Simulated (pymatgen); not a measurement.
# X-ray and neutron powder patterns of V₃S₄

V₃S₄, hexagonal, space group P6₃/m (No. 176), with a = 9.118 Å and c = 3.304 Å. Both patterns were computed from this one structure by kinematic theory, for Co Kα radiation (1.7903 Å) and neutrons of 1 Å (nuclear scattering alone). The axis Q = 4π sin θ/λ doesn’t depend on the wavelength, so lines of the same planes stand at the same place.

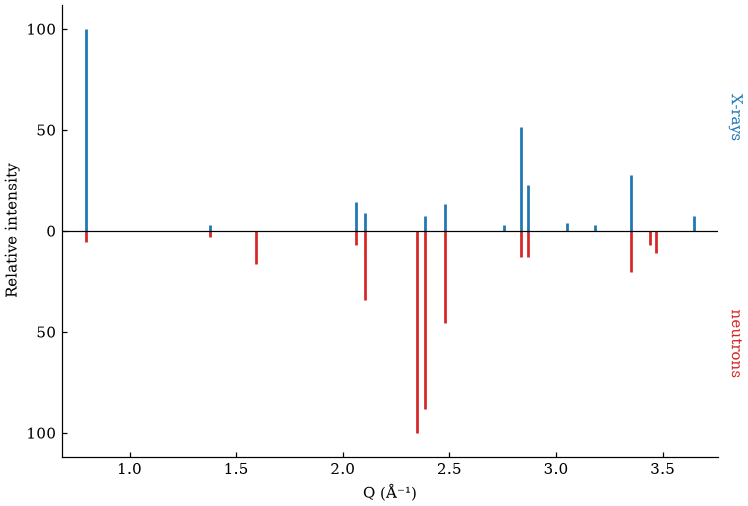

In the range that both cover, (100) (d = 7.896 Å) is the strongest line with X-rays and (111) (d = 2.675 Å) with neutrons. (300) goes from 8 % with X-rays to 88 % with neutrons. (100) goes from 100 % with X-rays to 6 % with neutrons. X-rays scatter from electrons, so V with 23 of them outweighs S with 16, and the atoms' scattering falls off towards high Q. Neutrons scatter from nuclei, without such a fall-off, and with scattering lengths that have nothing to do with the number of electrons: −0.4 fm for V and 2.8 fm for S. The negative sign of V means a phase opposite to that of the other nuclei. Both patterns are scaled to their strongest line in the range shown; lines under about 2 % are missing.

Wall times of the underlying runs (pymatgen, V3S4), all on 1 thread of Intel Xeon 6975P-C (Granite Rapids), shared host:

| run | wall time |
| --- | --- |
| X-ray powder pattern | 2 s |
| neutron powder pattern | 2.9 s |
